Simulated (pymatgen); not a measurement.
# Neutron powder lines of HfNCl

HfNCl is trigonal, space group R3̄m (No. 166). The neutron powder pattern was calculated from the crystal structure from 5° to 70° for neutrons of 1.5402 Å (kinematic theory, the nuclei alone scatter, the atoms at rest). Only the 25 strongest lines are included.

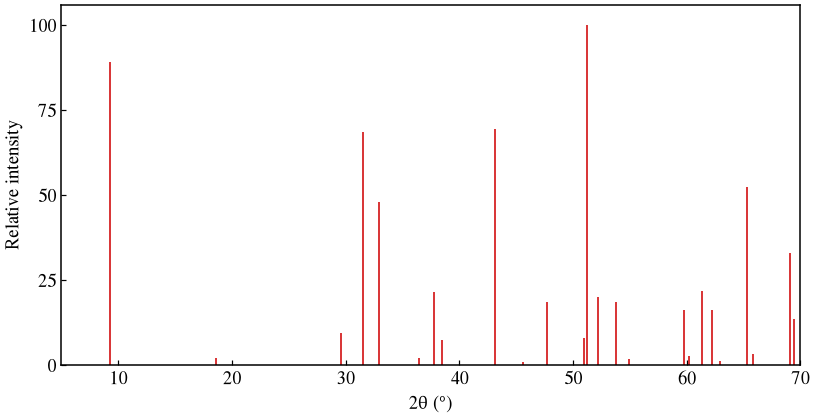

## Questions

1. What d belongs to the highest line, at 2θ = 51.20°?
2. Where would the line at 31.54° stand with neutrons of 1.8 Å?
3. (110) stands at 51.20° and (003) at 9.28°. What are a and c of this trigonal cell?

## Answers

1. d = λ / (2 sin θ) = 1.5402 / (2 × sin 25.600°) = 1.782 Å; the planes are (110).
2. The spacing stays at 2.834 Å, so sin θ = 1.8 / (2 × 2.834) = 0.3176 and 2θ = 37.0°.
3. (110) gives a = d√(4(h² + hk + k²)/3) = 1.782 × 2.000 = 3.56 Å; (003) gives c = 3d = 3 × 9.523 = 28.57 Å.

Cost of the run (pymatgen, neutron powder pattern, HfNCl): 2 s of wall time on 1 thread of AMD EPYC 9R14 (Zen 4), shared host.
